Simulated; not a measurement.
# Which transitions make the dielectric constant of GaAs?

GaAs, cubic, space group F4̄3m (No. 216), a = 5.654 Å. The run used r²SCAN, from independent transitions between the bands, on a mesh of 10 × 10 × 10 k-points with the bands interpolated in between, with Gaussian lines of 0.17 eV full width.

All transitions between bands add to the electrons' share of the dielectric constant, ε∞, each weighted by the inverse of its energy.

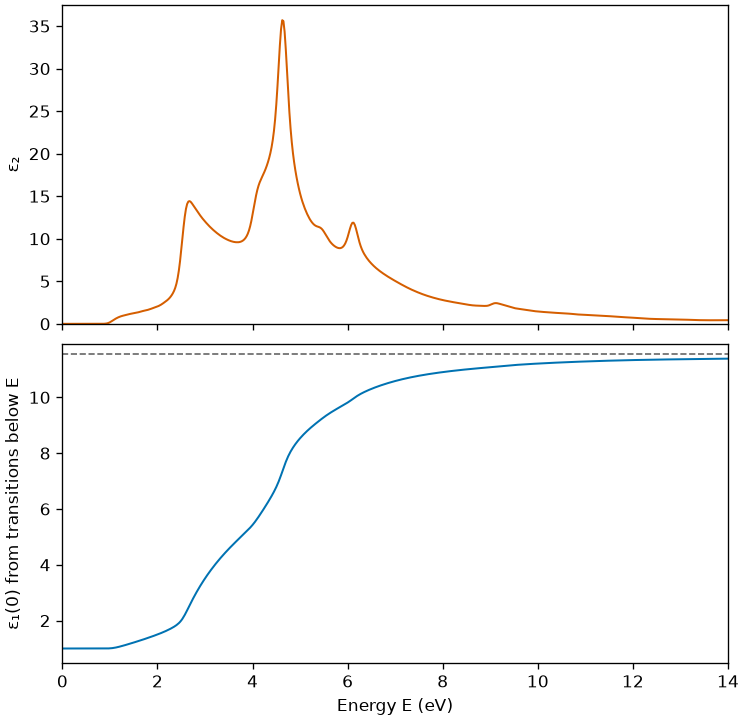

The lower curve adds up the transitions by ε₁(0) = 1 + (2/π) ∫ ε₂(E)/E dE, from zero to the energy on the axis. The dashed line marks where the run's own curve of ε₁ starts, 11.57. Half of what exceeds 1 is reached at 4.3 eV; transitions above 8 eV add 0.66. The integral ends at 11.39, so a small part comes from transitions beyond the plot. Weighted with E instead of 1/E, the same integral counts electrons: up to 14 eV it comes to 7.8 electrons for each GaAs.

Local fields, left out here, as a rule lower ε∞. The attraction between electron and hole is left out; it would move strength to lower energies. Since r²SCAN tends to underestimate gaps, a measured ε∞ is probably lower.

Unless a measurement is named, the values are calculated.

Cost of the run (SCF, optical response and bands, r2SCAN, GaAs, 2 atoms, k-mesh 7×7×7, cutoff 500 eV, dense mesh 10×10×10): 18 s of wall time on 4 threads of Arm Neoverse V1, shared host.
